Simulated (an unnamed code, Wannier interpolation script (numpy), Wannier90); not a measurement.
# CuI: intrinsic spin Hall effect

Wanted: a Wannier model of CuI with spin–orbit coupling and its spin Hall conductivity.

Calculated with the unnamed code; PBEsol with U = 6 eV on Cu, plane waves, spinors with spin–orbit coupling; Wannier interpolation.

The database entry behind the starting cell differs from later determinations by our own check (about 0.15 % long (mineral sample)), so it need not match the best structure at ambient conditions.

## 1. Set-up

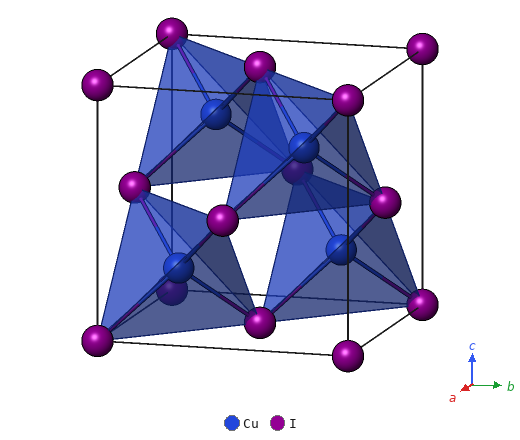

Start, viewed slightly off an axis; copper blue, iodine purple. This picture shows the conventional cell, with its axes. Bonds to atoms that aren't drawn are left out. Some periodic images of atoms are drawn too.

The cell is taken from the Crystallography Open Database. 

## 2. The state with spin–orbit coupling

Without spin–orbit coupling the anomalous Hall conductivity of a collinear magnet vanishes, so the run uses two-component states. It also sets the energy scale for the windows of the Wannier step. With the coupling on, the direction of the moments lowers the symmetry and decides which components may be finite. A path through the zone is solved too, as a test for the model.

Starting order: parallel moments, majority spin along (0.00, 1.00, 0.00).

The input, input.yaml:

```yaml
crystal:
  lattice:
    - [0.0, 3.0315, 3.0315]
    - [3.0315, 0.0, 3.0315]
    - [3.0315, 3.0315, 0.0]
  atoms:
    - { symbol: Cu, position: [0.25, 0.25, 0.25], spin: 1.0, spin_axis: [0.0, 1.0, 0.0] }
    - { symbol: I, position: [0.0, 0.0, 0.0] }
kpoints:
  mp_grid: { grid: [6, 6, 6] }
  band_path:
    path:
      - [0.0, 0.0, 0.0]
      - [-0.5, -0.5, 0.0]
      - [-0.375, -0.375, 0.25]
      - [-0.375, 0.0, 0.375]
      - [0.0, 0.0, 0.0]
      - [0.0, 0.0, 0.5]
    npoints: 15
scf:
  occupations: { method: fermi_dirac, width: 0.05 }
  n_extra_bands: 4
  max_iter: 120
hamiltonian:
  xc: pbesol
  pseudopotentials: { kind: nc_fr }
  hubbard: { sites: [{ species: Cu, l: d, u_eff: 6.0 }] }
magnetization:
  noncollinear: true
  spin_orbit: true
basis:
  ecutwfc: 1000.0
output:
  write_bands: true
  eigenvalues: true
checkpoint:
  write: ck
```

Started as:

```console
$ dft run input.yaml --threads 2 --pin off --max-ram 6144MiB --backend cpu --events-out ev --progress --plain --runs-dir out
```

Numbers of over 12 decimals in the logs are rounded to 6 here.

The program printed:

```text
Warning: basis.ecutwfc = 1000 eV is below the records' recommended 1251.723767 eV, and the density's cutoff is lower with it unless basis.ecutrho_ratio is high enough to keep the records' density cutoff: compare with a run at a higher cutoff
scf.n_extra_bands = 4 over 26 filled bands (N_el = 26.0): the run solves 30 bands
Engine: dft, aarch64-unknown-linux-gnu
Pseudopotentials: kind: nc_fr
Pseudopotential: Cu, nc_fr, valence charge 19, recommended cutoff 1251.723767 eV (normal), Cu.nc_fr.paw (PseudoDojo's, or run here from an input of PseudoDojo's: the run reads no file of this project's for it)
Pseudopotential: I, nc_fr, valence charge 7, recommended cutoff 952.398519 eV (normal), I.nc_fr.paw (PseudoDojo's, or run here from an input of PseudoDojo's: the run reads no file of this project's for it)
Functional definition: PBEsol
  exchange = pbesol_x
  correlation = pbesol_c
Crystal: 2 atoms, lattice volume = 55.719 Å³
Basis set: ecut = 1000 eV, 4015 PW (Γ)
Bands: 30, of which v1, the nominal top of the filled ones, is band 26 counted from 1 (25 counted from 0)
Symmetry: 4 space group operations + 4 with time reversal
Magnetic group: BNS 119.319 (UNI 979), of the structure as read, at distance tolerance 3.8e-5 Å
k-points: 41 of 216 (time reversal used)
Projection manifold: j_resolved (fully-relativistic pseudo-atomic orbitals)
Non-local potential: Cu, projectors of the file, l = 0: 2, l = 1: 4, l = 2: 4
Non-local potential: I, projectors of the file, l = 0: 2, l = 1: 4, l = 2: 4, l = 3: 4
Initial density: superposition of atomic densities (chi_scale 0.1, normalization cell, long waves kept (reshape's long-wave potential 0.00 eV rms))
Starting moments: Σ|m| = 1 μB on 1 of 2 sites
Initial wavefunctions: pseudopotential atomic-orbital guess
Functional: x = pbesol(κ = 0.804, μ = 0.123457), c = pbesol(β = 0.046)
SCF iter   1: F=—  HF=-5507.205000 eV  |F-HF|=—  |Δ(HF+E_count)|=         —  Δρ=1.08e-1  dr2=9.07e-1  dr2_m=1.49e0  ethr=3.10e-3  |M|=5.71e-4 ∫|m|=1.17e-1 μB  |m|>n=0.0e0 m-floor=0.0e0 τ_xc=0.0e0 mc-row=0.0e0  β_m=0.30  ⟨swp⟩=9.5  Hψ=7370  notcnv=0
preconditioner: auto → none  [insulator: Δε(μ)=1.349 eV  Ē_g=9.345 eV  σ=0.050 eV  W_gap=1.00  n_scr=14 (ndim 8)  ℏωp=21.1 eV  f_vac=0.066  D(μ)=0.00/eV (n_scr^D=0)  ε∞_Penn≈6.1]
SCF iter   2: F=—  HF=-5507.116629 eV  |F-HF|=—  |Δ(HF+E_count)|=   8.84e-2  Δρ=7.65e-2  dr2=6.83e-2  dr2_m=7.47e-1  ethr=3.10e-3  |M|=5.77e-4 ∫|m|=1.07e-1 μB  |m|>n=0.0e0 m-floor=0.0e0 τ_xc=5.3e-6 mc-row=0.0e0  β_m=0.30  ⟨swp⟩=3.0  Hψ=2465  notcnv=0
SCF iter   3: F=—  HF=-5507.183388 eV  |F-HF|=—  |Δ(HF+E_count)|=   6.68e-2  Δρ=5.56e-2  dr2=1.90e-2  dr2_m=3.95e-1  ethr=2.63e-4  |M|=1.75e-4 ∫|m|=8.06e-2 μB  |m|>n=0.0e0 m-floor=0.0e0 τ_xc=3.9e-6 mc-row=0.0e0  β_m=0.30  ⟨swp⟩=2.1  Hψ=1857  notcnv=0
SCF iter   4: F=—  HF=-5507.221428 eV  |F-HF|=—  |Δ(HF+E_count)|=   3.80e-2  Δρ=4.06e-2  dr2=1.18e-3  dr2_m=2.11e-1  ethr=7.32e-5  |M|=1.08e-4 ∫|m|=5.85e-2 μB  |m|>n=0.0e0 m-floor=0.0e0 τ_xc=2.2e-6 mc-row=0.0e0  β_m=0.30  ⟨swp⟩=2.1  Hψ=2121  notcnv=0
SCF iter   5: F=—  HF=-5507.243061 eV  |F-HF|=—  |Δ(HF+E_count)|=   2.16e-2  Δρ=2.96e-2  dr2=4.74e-5  dr2_m=1.12e-1  ethr=4.52e-6  |M|=6.24e-5 ∫|m|=4.38e-2 μB  |m|>n=0.0e0 m-floor=0.0e0 τ_xc=1.3e-6 mc-row=0.0e0  β_m=0.30  ⟨swp⟩=2.0  Hψ=1943  notcnv=0
SCF iter   6: F=—  HF=-5507.254140 eV  |F-HF|=—  |Δ(HF+E_count)|=   1.11e-2  Δρ=2.16e-2  dr2=9.08e-6  dr2_m=5.93e-2  ethr=1.82e-7  |M|=3.30e-5 ∫|m|=3.28e-2 μB  |m|>n=0.0e0 m-floor=0.0e0 τ_xc=8.4e-7 mc-row=0.0e0  β_m=0.30  ⟨swp⟩=3.2  Hψ=2968  notcnv=0
Mixer restart at iter 6: flushing history
spin-set hold released at iteration 6 (site moments contracting): the magnetisation degrees of freedom join the quasi-Newton model from the next iteration; the mixer history was flushed
SCF iter   7: F=—  HF=-5507.259934 eV  |F-HF|=—  |Δ(HF+E_count)|=   5.79e-3  Δρ=1.57e-2  dr2=4.28e-6  dr2_m=3.16e-2  ethr=3.49e-8  |M|=1.54e-5 ∫|m|=2.46e-2 μB  |m|>n=0.0e0 m-floor=0.0e0 τ_xc=5.7e-7 mc-row=0.0e0  β_m=0.65  ⟨swp⟩=3.0  Hψ=2920  notcnv=0
SCF iter   8: F=—  HF=-5507.266226 eV  |F-HF|=—  |Δ(HF+E_count)|=   6.29e-3  Δρ=3.47e-4  dr2=5.34e-7  dr2_m=1.54e-5  ethr=1.65e-8  |M|=1.29e-5 ∫|m|=2.70e-3 μB  |m|>n=0.0e0 m-floor=0.0e0 τ_xc=3.5e-8 mc-row=0.0e0  β_m=0.82  ⟨swp⟩=5.0  Hψ=4282  notcnv=0
SCF iter   9: F=—  HF=-5507.266242 eV  |F-HF|=—  |Δ(HF+E_count)|=   1.62e-5  Δρ=1.12e-4  dr2=1.59e-6  dr2_m=1.61e-6  ethr=3.85e-10  |M|=3.99e-6 ∫|m|=1.00e-3 μB  |m|>n=0.0e0 m-floor=0.0e0 τ_xc=9.3e-9 mc-row=0.0e0  β_m=0.91  ⟨swp⟩=6.9  Hψ=5328  notcnv=0
SCF iter  10: F=—  HF=-5507.266246 eV  |F-HF|=—  |Δ(HF+E_count)|=   4.33e-6  Δρ=1.78e-4  dr2=1.17e-5  dr2_m=5.40e-8  ethr=2.06e-9  |M|=6.53e-7 ∫|m|=2.23e-4 μB  |m|>n=0.0e0 m-floor=0.0e0 τ_xc=7.3e-10 mc-row=0.0e0  β_m=0.62  ⟨swp⟩=3.0  Hψ=2988  notcnv=0  recentre
SCF iter  11: F=—  HF=-5507.266243 eV  |F-HF|=—  |Δ(HF+E_count)|=   3.11e-6  Δρ=1.08e-5  dr2=1.02e-9  dr2_m=1.50e-8  ethr=3.85e-10  |M|=3.22e-7 ∫|m|=1.37e-4 μB  |m|>n=0.0e0 m-floor=0.0e0 τ_xc=4.0e-10 mc-row=0.0e0  β_m=0.81  ⟨swp⟩=2.5  Hψ=4773  notcnv=0
SCF iter  12: F=—  HF=-5507.266243 eV  |F-HF|=—  |Δ(HF+E_count)|=   3.23e-8  Δρ=8.41e-7  dr2=6.55e-10  dr2_m=8.48e-11  ethr=3.94e-12  |M|=3.24e-8 ∫|m|=1.18e-5 μB  |m|>n=0.0e0 m-floor=0.0e0 τ_xc=7.8e-12 mc-row=0.0e0  β_m=0.71  ⟨swp⟩=4.1  Hψ=3812  notcnv=0
SCF iter  13: F=-5507.266243 eV  HF=-5507.266243 eV  |F-HF|=1.73e-11  |Δ(HF+E_count)|=  7.37e-11  Δρ=2.73e-7  dr2=5.33e-12  dr2_m=9.58e-12  ethr=2.52e-12  |M|=1.27e-8 ∫|m|=3.20e-6 μB  |m|>n=0.0e0 m-floor=0.0e0 τ_xc=3.4e-14 mc-row=0.0e0  ⟨swp⟩=3.0  Hψ=3196  notcnv=0
WARN: the starting moments were not kept: the SCF closed with an absolute magnetisation of 3.2e-6 μB, where they sum to 1 μB in size (1 site). That is at most 0.1 of that sum. Measured as dr2_m measures the in/out step, that magnetisation stands 1.0e-12 eV from none, at or under the dr2_threshold of 1.0e-7 eV: it is no larger than a step whose dr2_m would equal this threshold. The system may hold no moment; this SCF  [...]
SCF 1 converged in 13 iterations: F = -5507.266243 eV  dr2 = 5.33e-12
NSCF: frozen V_eff on 76 k-points
SCF converged after 13 iterations
Magnetization: |M| = 0.0000 μB,  M = (+0.0000, -0.0000, -0.0000) μB
Absolute magnetization: 0.0000 μB (∫|m|)
  site 0: m = (+0.0000, +0.0000, +0.0000) μB, |m| = 0.0000 μB  (R = 1.08 Å)
  site 1: m = (+0.0000, +0.0000, -0.0000) μB, |m| = 0.0000 μB  (R = 1.08 Å)
Free energy (F): -5507.266243 eV
Harris-Foulkes:  -5507.266243 eV  (|F-HF|=1.73e-11)
Internal energy: -5507.266243 eV  (E = F + TS)
E sigma→0 (E₀):  -5507.266243 eV
Fermi energy:    6.918054 eV
--- Per-component energies (eV) ---
  E_band       = -551.497427
  E_kinetic    = 2466.146014
  E_local      = -6390.957628  (includes V_loc(G=0)·N_el)
  E_nonlocal   = -862.615019
  E_hartree    = 2503.565509
  E_xc         = -737.988639
  E_vxc        = -741.662494  (∫ρ·V_xc dr)
  E_hubbard    = 0.153302  (on-site DFT+U / exact-exchange correction)
  E_vhub       = -29.539292  (the Hubbard potential's part of the band-sum identity)
  E_ewald      = -2485.569782
  E_smearing   = -0.000000  (= −TS)
  E_closure    = -0.000000  (closes the sum)
  Σ components = -5507.266243   (vs F -5507.266243, Δ=0.00e0)
--- Hubbard shell moments (per corrected site; Tr N, ν in electrons; μ in μ_B) ---
  shell 0: Tr N=9.9486  μ_S=(+0.0000, +0.0000, +0.0000)  μ_L=(-0.0000, +0.0000, -0.0000)  μ=(-0.0000, +0.0000, +0.0000)  ν=0.0006 (axis n/a)
--- Band table (eV; the first three rows and the last of 41) ---
  k-point 0: bands = [... 22 lower, 6.0661, 6.0661, 6.0661, 6.0661, 7.7337, 7.7337, 11.5053, 11.5053]
  k-point 1: bands = [... 22 lower, 5.3679, 5.3679, 5.8111, 5.8376, 8.6837, 8.6837, 11.5008, 11.5008]
  k-point 2: bands = [... 22 lower, 4.9069, 4.9069, 5.3777, 5.4056, 8.8695, 8.8695, 12.1283, 12.1283]
  k-point 40: bands = [... 22 lower, 3.2250, 3.3506, 3.7535, 3.8113, 10.3486, 10.4603, 10.5495, 10.6760]
Occupation matrices written to <dir>
```

The job ended after 66 s (2 threads of Arm Neoverse V2, shared host; peak memory 1.1 GiB).

In the SCF lines HF is the Harris–Foulkes energy and dr2 the Hartree energy of the density residual, in eV; the loop may stop once dr2 is under the threshold and the program's other checks hold. Hψ counts applications of the Hamiltonian.

Numbers from this step:

```yaml
fermi_energy: 6.918 eV
gap_the_smaller_of_mesh_and_path: 1.668 eV
magnetization: 0 μB
```

The spin moment about the atom, smooth weight 0.5 Å wide vanishes on all atoms.

The moments are lost.

The cutoff lies under the one recommended for these potentials, to save time; total energies need not be converged at it.

## 3. The Wannier set

Hall sums need up to millions of k-points, far too many to solve directly. Wannier functions carry the Hamiltonian from a coarse mesh to any point. States in the frozen window are kept exactly on the mesh, and the wide outer window gives the s and p orbitals states to project on.

Trial orbitals: Cu 4s, Cu 3d, I 5s and I 5p (20 spinor functions). The windows are counted from 6.90 eV, midway between the highest filled and the lowest empty state of the run before: outer to 10.0 eV above it, frozen to 0.5 eV.

input.yaml, the sections that differ from step 2:

```yaml
kpoints:
  mp_grid: { grid: [6, 6, 6] }
checkpoint:
  read: ck
  post_process_only: true
output:
  wannier:
    kmesh: [4, 4, 4]
    projections:
      - { species: Cu, l: s, shell: 4 }
      - { species: Cu, l: d, shell: 3 }
      - { species: I, l: s, shell: 5 }
      - { species: I, l: p, shell: 5 }
    seedname: w
    disentanglement: { window: [-7.5, 16.9], frozen_window: [-7.5, 7.38] }
# crystal, scf, hamiltonian, magnetization, basis: as in step 2
```

The program printed:

```text
[...]
davidson cushion auto → off  (block headroom 4 ≥ Hubbard manifold empty extent 0; pin scf.eigensolver.cushion to override)
Crystal: 2 atoms, lattice volume = 55.719 Å³
Basis set: ecut = 1000 eV, 4015 PW (Γ)
Bands: 30, of which v1, the nominal top of the filled ones, is band 26 counted from 1 (25 counted from 0)
[... 1 set-up line left out ...]
[...]
k-points: 41 of 216 (time reversal used)
Projection manifold: j_resolved (fully-relativistic pseudo-atomic orbitals)
[...]
Stability of the state it starts from, as read at its close in the noncollinear treatment: not read negative (Ritz values of 1 − χ₀K, real part plus size of imaginary part, from 0.74 to 0.82, by its mixing steps under the symmetry group of the SCF that read it)
Starting moments: Σ|m| = 1 μB on 1 of 2 sites; this step starts from the density that it was given
[...]
NSCF: frozen V_eff on 41 k-points
SCF 1: post-processed at a frozen density
[...]
WARN: eigensolver did not converge (k=0): 2 band(s) unlocked after 20 sweeps at ethr=1.29e-12 eV (storage-precision floor; scheduled 1.00e-12 eV) (lowest unlocked band 28, counted from 0; max residual 6.96e-4 eV among the unlocked bands, 6.96e-4 eV over every band; other slots of this pass that fall short are told together in one closing line; warning suppressed until the next SCF loop or pass starts)
WARN: eigensolver did not converge in 7 slots of this pass, the one above among them; of largest residual over every band (k=1): 2 band(s) unlocked (lowest unlocked band 28, counted from 0; max residual 2.34e-2 eV among the unlocked bands, 2.34e-2 eV over every band); of lowest unlocked band (k=0): band 28
the Wannier pass solved 18 of the 64 points of its mesh, and has the states at the others by symmetry: states obtained by the crystal's operations at points that were solved too leave a residual of 4.87e-13 eV (read by the count's bands and the next), within 8.33e-6 eV
[...]
post-processed at a frozen density (a non-self-consistent diagonalisation pass)
Frozen density: held to its close (this run's Kohn–Sham map moves it by 1.002 times the closing residual that it is held to, a close tighter than 2.5e-8 e/Å³ being held as that figure; up to 4 times is held)
Magnetization: |M| = 0.0000 μB,  M = (+0.0000, -0.0000, -0.0000) μB
Absolute magnetization: 0.0000 μB (∫|m|)
  site 0: m = (+0.0000, +0.0000, +0.0000) μB, |m| = 0.0000 μB  (R = 1.08 Å)
  site 1: m = (-0.0000, +0.0000, -0.0000) μB, |m| = 0.0000 μB  (R = 1.08 Å)
Free energy (F): -5507.266243 eV
[...]
Internal energy: -5507.266243 eV  (E = F + TS)
E sigma→0 (E₀):  -5507.266243 eV
Fermi energy:    6.918054 eV
[...]
--- Hubbard shell moments (per corrected site; Tr N, ν in electrons; μ in μ_B) ---
  shell 0: Tr N=9.9486  μ_S=(+0.0000, +0.0000, +0.0000)  μ_L=(+0.0000, +0.0000, -0.0000)  μ=(+0.0000, +0.0000, -0.0000)  ν=0.0006 along (+0.000, +1.000, +0.000)
--- Band table (eV; the first three rows and the last of 41) ---
  k-point 0: bands = [... 22 lower, 6.0661, 6.0661, 6.0661, 6.0661, 7.7337, 7.7337, 11.5053, 11.5053]
  k-point 1: bands = [... 22 lower, 5.3679, 5.3679, 5.8111, 5.8376, 8.6837, 8.6837, 11.5008, 11.5008]
  k-point 2: bands = [... 22 lower, 4.9069, 4.9069, 5.3777, 5.4056, 8.8695, 8.8695, 12.1283, 12.1283]
  k-point 40: bands = [... 22 lower, 3.2250, 3.3506, 3.7535, 3.8113, 10.3486, 10.4603, 10.5495, 10.6760]
```

Elapsed: 51 s, on 2 threads; peak memory 0.85 GiB; 1.7 min of CPU time.

The run warns that some states missed the solver's threshold; the test on the path below shows whether that reached the model.

The run wrote the overlaps, projections and energies for the next step.

## 4. Interpolation on dense meshes

The spin Berry curvature peaks sharply where spin–orbit coupling splits states near the Fermi energy, so the sum is repeated on finer meshes, and a temperature smooths the occupation step.

A script picks the subspace from the projections, lowers the spread by a short descent, and takes spin and orbital operators from the orthonormalised projections. Pairs of states closer than 0.02 eV are damped in the spin and orbital sums (the key broadening serves the optics alone). Meshes are rounded to multiples of the Wannier mesh, and the results are averaged over the point group, which imposes its zeros and equalities. The tops of the windows are set anew from the energies on the Wannier mesh. Vectors are given as (σ_yz, σ_zx, σ_xy). The axis is that of the majority spin, which the programs print as a positive magnetization (up less down electrons); the magnetic moment of electrons points against their spin, so papers that count along it give the other sign.

The input, berry.in:

```
seed = w
model = projections
fermi_energy = 6.89991
temperature = 300
threads = 2
meshes = 28 28 28  60 60 60  88 88 88
reduce_mesh = true
outer_window = -7.5 15.46
frozen_window = -7.5 7.63
subspace_iterations = 15
spread_steps = 150
start = atomic
broadening = 0.1
plane = -0.5 -0.5 -0.0  1 0 0  0 1 0
plane_points = 61
bands_file = bands.tsv
path = 0 0 0  -0.5 -0.5 0  -0.375 -0.375 0.25  -0.375 -0 0.375  0 0 0  -0 0 0.5
check_window = 1.57
```

Started as:

```console
$ python berry.py berry.in
```

The program printed:

```text
Wannier interpolation of Berry-phase quantities

 bands 40, functions 20, k-points 64 (4 4 4), neighbours 8
 states in the outer window: 22 to 30; frozen: 18 to 18
 subspace: Omega_I = 20.4892 A^2 after 15 iterations; least singular value of the projections 4.09e-01; spread descent 14 steps; share on the trial orbitals 0.9915
 total spread 26.5370 A^2
   n      centre (A)                     spread (A^2)
   1    1.5158    1.5157    1.5157     2.8281
   2    1.5157    1.5157    1.5157     2.8281
   3    1.5158    1.5157    1.5158     0.5078
   4    1.5157    1.5157    1.5157     0.5078
   5    1.5158    1.5158    1.5157     0.5262
   6    1.5157    1.5158    1.5158     0.5262
[...]
sums are averaged over 48 operations of the point group (24 with time reversal)

 bands on the path within 1.57 eV of the Fermi level: miss against the run's own, r.m.s. 221.6 meV, largest 575 meV (184 levels)
 model ready after 1 s

 anomalous Hall conductivity at the Fermi level (S/cm)
   mesh            T = 0: yz          zx          xy    |  T: yz          zx          xy       seconds   points summed
   28   28   28          0.0         0.0         0.0  |         0.0         0.0         0.0       7.8     21952
   60   60   60          0.0         0.0         0.0  |         0.0         0.0         0.0       2.8      7680
   88   88   88          0.0         0.0         0.0  |         0.0         0.0         0.0       7.5     20992
 mesh 28 28 28: spin Hall z:xy x:yz y:zx      -6.3      -6.3      -6.3; orbital     -19.6     -19.6     -19.6; Nernst   0.000   0.000   0.000
 mesh 60 60 60: spin Hall z:xy x:yz y:zx      -6.3      -6.3      -6.3; orbital     -19.6     -19.6     -19.6; Nernst   0.000   0.000   0.000
 mesh 88 88 88: spin Hall z:xy x:yz y:zx      -6.3      -6.3      -6.3; orbital     -19.6     -19.6     -19.6; Nernst   0.000   0.000   0.000
 largest part removed by the averaging on the shifted mesh 28 28 28 (noise of model and mesh): ahc 0, shc 0, ohc 0

 at the Fermi level, T = 300 K: states below 18.000, density of states 0.000 /eV a cell
[...]
plasma energies xx yy zz (eV):    0.000    0.000    0.000
[...]
spin Hall conductivity ((hbar/e) S/cm); rows current, columns field
   x         0.0        0.0        0.0
             0.0        0.0       -6.3
             0.0        6.3        0.0
   y         0.0        0.0        6.3
             0.0        0.0        0.0
            -6.3        0.0        0.0
   z         0.0       -6.3        0.0
             6.3        0.0        0.0
             0.0        0.0        0.0
 orbital (atom-centred) Hall conductivity ((hbar/e) S/cm); rows current, columns field
   x         0.0        0.0        0.0
             0.0        0.0      -19.6
             0.0       19.6        0.0
   y         0.0        0.0       19.6
             0.0        0.0        0.0
           -19.6        0.0        0.0
   z         0.0      -19.6        0.0
            19.6        0.0        0.0
             0.0        0.0        0.0
[...]
curvature map on 61 x 61 points: largest |Omega| x y z (A^2)        1.1        1.1        0.0

 done after 20 s
```

Wall time 21 s (2 threads); peak memory 0.14 GiB; 38 s of CPU time.

The model misses the run's bands near the Fermi energy by more than 50 meV r.m.s. or 400 meV, so its sums are not taken as properties.

Read from the output:

```
least singular value of the projections            : 0.4088
miss along the path near the Fermi energy, r.m.s.  : 0.2216 eV
miss along the path near the Fermi energy, largest : 0.5747 eV
```

## 5. Summary of results

```
Hall conductivities : none obtained
```

No Hall value is taken from this chain: the model missed its limits, as told above.

[Logs and program files are shortened in this print: banners, set-up blocks, solver, clock and traceback lines can be left out without a mark of their own.]

[Logs are printed without paths, hosts, clocks, repeated set-up lines and the standing remarks that a program may print on its own settings, such as how far it seeks lower states.]

[Hosts, paths, dates, database ids (printed as entryN), source tags and the programs' standing remarks are cut or masked in the printed files.]

[Where a cell is said to come from a database of computed structures, the database is the Materials Project.]

[Lattice constants of own cells that a recipe calls measured were typed without a cited source.]

[This study's Quantum ESPRESSO runs used version 7.5.]
